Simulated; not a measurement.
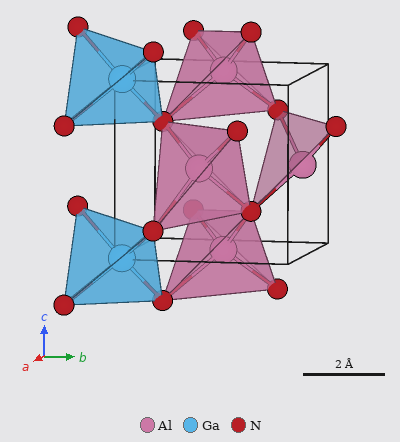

The structure (polyhedral view of the cell of the calculation, set on other vectors, seen slightly off an axis; polyhedra are completed across the faces of the cell).

Al₃GaN₄: single-point calculation

System: Al₃GaN₄ (8 atoms in the cell).
Method: DFT r2SCAN, scalar-relativistic, plane waves, PAW, no spin polarisation.

The structure derives from a Materials Project entry. It belongs to a series of runs on one base structure; here: all atoms moved at random (sigma 0.15 A a component), cell strained at random (sigma 0.01). Figures and captions count atoms from 1; the log counts them from 0 in places.

The program's output:
```
Engine: dft, x86_64-unknown-linux-gnu
Pseudopotentials: kind: paw
Pseudopotential: Al, paw, valence charge 3, recommended cutoff 500 eV (meta_gga), Al.paw
Pseudopotential: Ga, paw, valence charge 13, recommended cutoff 500 eV (meta_gga), Ga.paw
Pseudopotential: N, paw, valence charge 5, recommended cutoff 500 eV (meta_gga), N.paw
Functional definition: r2SCAN
  parameter k0 = 0.174
  parameter k1 = 0.065
  parameter a1 = 4.9479
  exchange = r2scan_x(k0 = k0, k1 = k1, a1 = a1)
  correlation = r2scan_c
Crystal: 8 atoms, lattice volume = 86.562 Å³
Basis set: ecut = 500 eV, 2167 PW (Γ), exchange–correlation on 144×144×144 points (64 copies of the dense FFT grid, shifted against one another)
Bands: 29, of which v1, the nominal top of the filled ones, is band 21 counted from 1 (20 counted from 0)
Symmetry: 1 space group operations
Space group: P1 (ITA 1), of the structure as read, at distance tolerance 4.4e-5 Å
k-points: 112 of 216 (time reversal used)
Non-local potential: Al, projectors of the file, l = 0: 2, l = 1: 2, l = 2: 1
Non-local potential: Ga, projectors of the file, l = 0: 2, l = 1: 2, l = 2: 3, l = 3: 1
Non-local potential: N, projectors of the file, l = 0: 2, l = 1: 2, l = 2: 1
PAW form: soft (Blöchl's): semilocal exchange-correlation on the pseudo side does not see the compensation charge
PAW frozen core: Al, regenerated for the run's functional (the file was generated under x = pbe(κ = 0.804, μ = 0.2195149727645171), c = pbe(β = 0.06672455060314922))
PAW frozen core: Ga, regenerated for the run's functional (the file was generated under x = pbe(κ = 0.804, μ = 0.2195149727645171), c = pbe(β = 0.06672455060314922))
PAW frozen core: N, regenerated for the run's functional (the file was generated under x = pbe(κ = 0.804, μ = 0.2195149727645171), c = pbe(β = 0.06672455060314922))
PAW one-centre angular grid: Al, 302 points (default); XC on 160 Gauss nodes
PAW one-centre angular grid: Ga, 590 points (default); XC on 160 Gauss nodes
PAW one-centre angular grid: N, 302 points (default); XC on 160 Gauss nodes
Initial density: superposition of atomic densities (neutral atoms: chi_scale 0, normalization atom), corrected by the library's trained network
Initial wavefunctions: pseudopotential atomic-orbital guess
Functional: x = r2scan, c = r2scan; τ floored in thin density (d = 2e-4 eV/Å³)
SCF iter   1: F=—  HF=-6956.823727 eV  |F-HF|=—  |Δ(HF+E_count)|=         —  Δρ=9.26e-3  dr2=7.16e-2  dr2_τ=6.23e-1  ethr=1.77e-3  ⟨swp⟩=6.7  Hψ=17296  notcnv=0  defer=38
preconditioner: auto → Resta (q_TF=auto, 2.418 Å⁻¹)  ε∞=3.8  [insulator: Δε(μ)=2.030 eV  Ē_g=15.361 eV  σ=0.050 eV  W_gap=1.00  n_scr=18 (ndim 8)  ℏωp=25.9 eV  f_vac=0.000  D(μ)=0.00/eV (n_scr^D=0)  ε∞_Penn≈3.8]
SCF iter   2: F=—  HF=-6957.044275 eV  |F-HF|=—  |Δ(HF+E_count)|=   2.21e-1  Δρ=5.44e-3  dr2=2.08e-2  dr2_τ=7.31e-4  ethr=1.71e-4  ⟨swp⟩=2.4  Hψ=7085  notcnv=0  defer=351
SCF iter   3: F=—  HF=-6957.042776 eV  |F-HF|=—  |Δ(HF+E_count)|=   1.50e-3  Δρ=2.56e-3  dr2=3.08e-3  dr2_τ=2.95e-4  ethr=4.95e-5  ⟨swp⟩=2.0  Hψ=5374  notcnv=0  defer=351
SCF iter   4: F=—  HF=-6957.042025 eV  |F-HF|=—  |Δ(HF+E_count)|=   7.51e-4  Δρ=4.89e-4  dr2=1.65e-4  dr2_τ=4.41e-5  ethr=7.32e-6  ⟨swp⟩=2.5  Hψ=5510  notcnv=0  defer=351
SCF iter   5: F=—  HF=-6957.042053 eV  |F-HF|=—  |Δ(HF+E_count)|=   2.78e-5  Δρ=1.90e-4  dr2=2.70e-5  dr2_τ=3.56e-6  ethr=3.92e-7  ⟨swp⟩=2.2  Hψ=5030  notcnv=0  defer=351
SCF iter   6: F=—  HF=-6957.042059 eV  |F-HF|=—  |Δ(HF+E_count)|=   5.90e-6  Δρ=8.34e-5  dr2=5.10e-6  dr2_τ=8.07e-7  ethr=6.42e-8  ⟨swp⟩=2.0  Hψ=5242  notcnv=0  defer=351
SCF iter   7: F=—  HF=-6957.042060 eV  |F-HF|=—  |Δ(HF+E_count)|=   1.21e-6  Δρ=1.68e-5  dr2=1.97e-7  dr2_τ=6.83e-9  ethr=1.21e-8  ⟨swp⟩=2.7  Hψ=4972  notcnv=0  defer=351
SCF iter   8: F=-6957.042060 eV  HF=-6957.042060 eV  |F-HF|=6.83e-9  |Δ(HF+E_count)|=   9.82e-8  Δρ=5.40e-6  dr2=2.43e-8  dr2_τ=2.05e-9  ethr=2.38e-10  ⟨swp⟩=13.4  Hψ=22321  notcnv=0
SCF 1 converged in 8 iterations: F = -6957.042060 eV  dr2 = 2.43e-8
  greatest PAW one-centre occupation: 0.995 electrons in one spin orbital (limit 2), on the Ga atom at site 3 (counted from 0), in its partial waves of l = 2
```

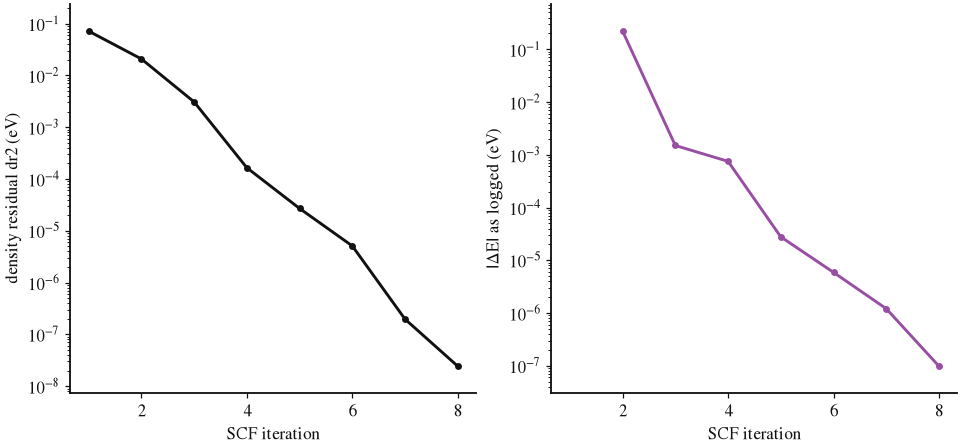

Convergence of the self-consistent field: density residual dr2 and size of the energy change against the SCF iteration. The residual falls at every step.

```
SCF converged after 8 iterations
Free energy (F): -6957.042060 eV
Harris-Foulkes:  -6957.042060 eV  (|F-HF|=6.83e-9)
Internal energy: -6957.042060 eV  (E = F + TS)
E sigma→0 (E₀):  -6957.042060 eV
Fermi energy:    8.960111 eV
--- Per-component energies (eV) ---
  E_band       = -2.604424
  E_kinetic    = 730.636606
  E_local      = -3178.805367  (includes V_loc(G=0)·N_el)
  E_nonlocal   = 642.231160
  E_hartree    = 1399.895696
  E_xc         = -418.180710
  E_vxc        = -501.023118  (∫ρ·V_xc dr)
  E_paw        = -3944.966877  (= ΣΔE_a)
  E_vpaw       = -522.604659  (= ΣTr[D̂ρ^β])
  E_aug_tail   = 0.000032  (compensation charges beyond the density's cutoff)
  E_vtau       = 27.174246  (kinetic-family band-sum trace: ∫τ·v_τ [+ j·A + Jᵃ·Aᵃ] dr)
  E_ewald      = -2186.900947
  E_core_change = -0.951652  (= ΣΔE_core)
  E_smearing   = -0.000000  (= −TS)
  E_closure    = -0.000000  (closes the sum)
  Σ components = -6957.042060   (vs F -6957.042060, Δ=0.00e0)
--- Forces (eV/Å), atoms counted from 1 ---
  atom   1  Al     6.67952343     9.21432437    -6.76605056
  atom   2  Al     0.71078219    -3.03884682     0.64121633
  atom   3  Al     1.40704707     1.10217856     0.58412508
  atom   4  Ga    -0.07889803    -2.97006462    -2.86796354
  atom   5  N     -4.80398961     0.55611235    -0.74498033
  atom   6  N      0.50404902    -0.04013749    -0.12829415
  atom   7  N      2.06885160     0.77530944    -1.19234477
  atom   8  N     -6.48739521    -5.59885964    10.47432127
  max |Σ_I F_I| component: 2.95e-5 eV/Å
--- Stress (GPa, compression-positive) ---
       15.196153      10.635232     -11.397594
       10.635841       2.064219      -7.113280
      -11.397493      -7.112504      17.348697
  P = ⅓ Tr σ = 11.5364 GPa (115.364 kbar)
--- Band table (eV; the first three rows and the last of 112) ---
  k-point 0: bands = ["-9.1993", "-7.6314", "-6.9640", "-6.4393", "-5.9718", "-5.9166", "-5.3846", "-5.0101", "-4.5518", "1.2861", "1.9974", "2.2511", "4.3948", "4.7185", "4.7960", "5.3405", "5.4594", "5.8657", "7.2143", "7.6469", "7.8930", "9.9294", "10.2467", "11.7394", "12.7061", "15.1257", "15.9335", "16.3174", "18.4929"]
  k-point 1: bands = ["-9.1020", "-7.6737", "-6.9800", "-6.4398", "-5.9693", "-5.9133", "-5.4361", "-4.9844", "-4.6587", "1.4669", "2.1371", "2.4224", "4.1249", "4.3484", "4.7326", "5.2009", "5.5351", "5.8665", "7.0807", "7.3922", "7.5358", "10.3854", "10.7910", "12.2332", "13.0880", "15.4340", "16.1535", "16.8286", "18.6086"]
  k-point 2: bands = ["-8.8591", "-7.8051", "-7.0140", "-6.4378", "-5.9635", "-5.9034", "-5.6071", "-4.9241", "-4.7960", "1.8587", "2.4732", "2.8872", "3.6110", "3.7857", "4.3284", "4.9099", "5.6625", "6.0346", "6.4559", "6.9408", "7.1617", "11.4239", "11.8950", "13.2152", "14.0426", "15.8159", "16.8606", "17.9241", "18.1567"]
  k-point 111: bands = ["-8.4774", "-7.6920", "-7.1185", "-6.2102", "-5.9340", "-5.8765", "-5.4986", "-5.2141", "-4.8632", "0.0599", "0.5662", "1.4899", "2.0483", "5.0783", "5.6245", "6.3283", "6.6453", "6.8964", "7.0832", "7.7621", "7.9909", "13.2786", "13.8358", "14.4365", "14.6002", "15.7207", "16.0886", "16.9329", "17.9327"]
```

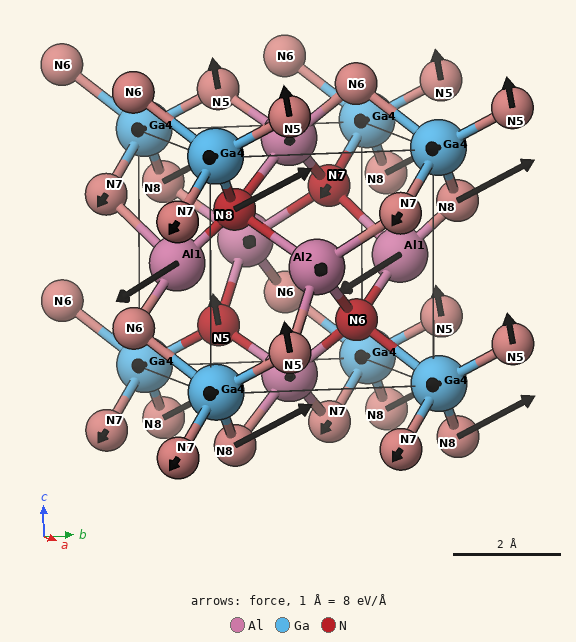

Forces on the atoms as black arrows (ball-and-stick view of the cell of the calculation, set on other vectors, seen slightly off an axis; neighbours outside the cell are drawn fainter; atoms are numbered from 1 in the order of the input); the smallest are left out. The largest act on N8 (13.53 eV/Å); Al1 (13.24 eV/Å); N5 (4.89 eV/Å); Ga4 (4.13 eV/Å). The geometry is not a stationary point of this energy.

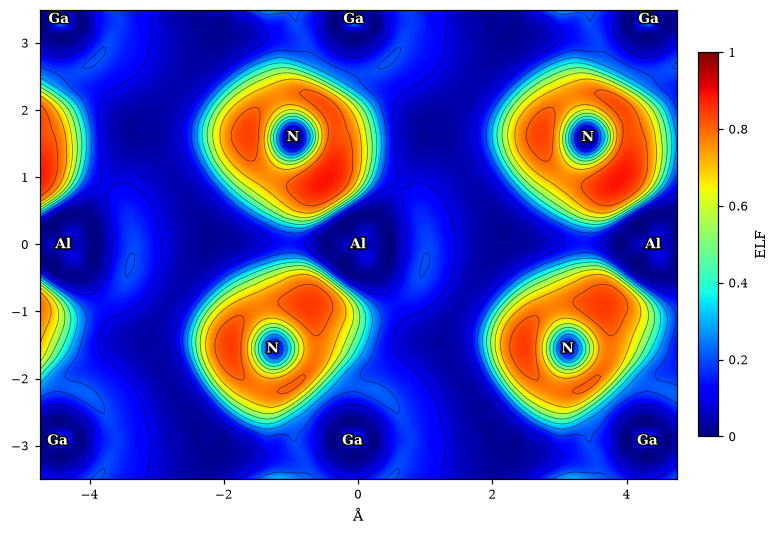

ELF on the (011) plane of the conventional cell. The section cuts through Al, Ga and N sites. Ga–N (1.84 Å): the ELF is about 0.45 at the midpoint. Ga–N (1.98 Å): the ELF is about 0.45 at the midpoint. The fields are those of the smooth PAW valence density.

This output came from the following input.

The input:
```yaml
crystal:
  lattice:
    - [4.4716461625, -0.0144001821, 0.0027182454]
    - [-0.0144001821, 4.3937167331, 0.0051626311]
    - [0.0027182454, 0.0051626311, 4.4058787231]
  atoms:
    - { symbol: Al, position: [0.4945387474, 0.4238388205, -0.0137313373] }
    - { symbol: Al, position: [0.4808195633, 0.0154621807, 0.4825989678] }
    - { symbol: Al, position: [-0.0089054, 0.4961520453, 0.5124794443] }
    - { symbol: Ga, position: [-0.0029505592, 0.0320054224, 0.0343682706] }
    - { symbol: "N", position: [0.8056401168, 0.7558394976, 0.2781041692] }
    - { symbol: "N", position: [0.7392981971, 0.2367350482, 0.730990313] }
    - { symbol: "N", position: [0.2311670831, 0.7364337902, 0.7687107307] }
    - { symbol: "N", position: [0.2603922515, 0.303533195, 0.2064794417] }
basis:
  ecutwfc: 500
kpoints:
  mp_grid: { grid: [6, 6, 6] }
hamiltonian:
  xc: r2scan
scf:
  occupations: { method: gaussian, width: 0.05 }
output:
  forces: true
  stress: true
  eigenvalues: true
  write_density: true
  write_potential: true
  elf: true
  volumetric_format: npy
```

Run as:
```bash
dft run input.yaml --threads 2 --pin off --max-ram 5120MiB --backend cpu --events-out ev --progress --plain --runs-dir out
```

Results in brief:

| quantity | value |
| --- | --- |
| outcome | converged |
| space group (tolerance 0.01 Å) | P1 (1) |
| electrons treated | 42 |
| free energy | −6957.0421 eV |
| Fermi energy | 8.960 eV |
| gap on the k-point mesh | 1.94 eV |
| pressure | 11.54 GPa |
| largest force (length of the vector) | 13.533 eV/Å |
| hardware | 2 threads of Intel Xeon @ 2.50GHz (Skylake/Cascade Lake), 189 GiB of memory available, shared host |
| wall time | 72 s (CPU time 2.3 min) |
| peak memory | 0.69 GiB |
